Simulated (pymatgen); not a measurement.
# Ni₃Sb₄O₆F₆: X-ray and neutron lines compared

Ni₃Sb₄O₆F₆ (space group I4̄3m, No. 217); a = 8.078 Å. Both patterns were computed from this one structure by kinematic theory, for Cu Kα radiation (1.5418 Å) and neutrons of 2.52 Å (nuclear scattering alone). The axis Q = 4π sin θ/λ doesn’t depend on the wavelength, so lines of the same planes stand at the same place.

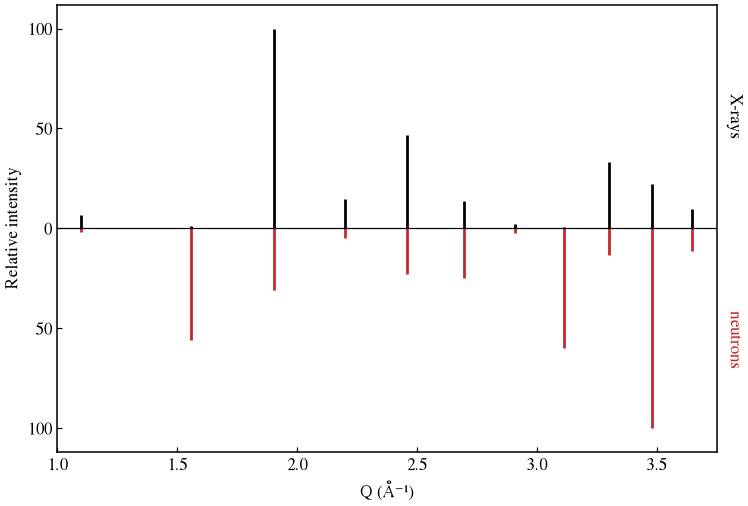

In the range that both cover, (211) (d = 3.298 Å) is the strongest line with X-rays and (420) (d = 1.806 Å) with neutrons. (420) goes from 22 % with X-rays to 100 % with neutrons. (211) goes from 100 % with X-rays to 31 % with neutrons. X-rays scatter from electrons, so Sb with 51 of them outweighs O with 8, and the atoms' scattering falls off towards high Q. Neutrons scatter from nuclei, without such a fall-off, and with scattering lengths that have nothing to do with the number of electrons: 5.6 fm for Sb, 10.3 fm for Ni, 5.7 fm for F and 5.8 fm for O. The X-ray pattern was computed with B factors of 0.3 to 0.6 Å², the neutron pattern with B factors of 0.6 to 1.1 Å². Both patterns are scaled to their strongest line in the range shown; lines under about 1 % are missing.

What the underlying runs cost (pymatgen, Ni3Sb4O6F6), all on 1 thread of Arm Neoverse V1, shared host:

| run | wall time |
| --- | --- |
| X-ray powder pattern | 1.5 s |
| neutron powder pattern | 1.7 s |
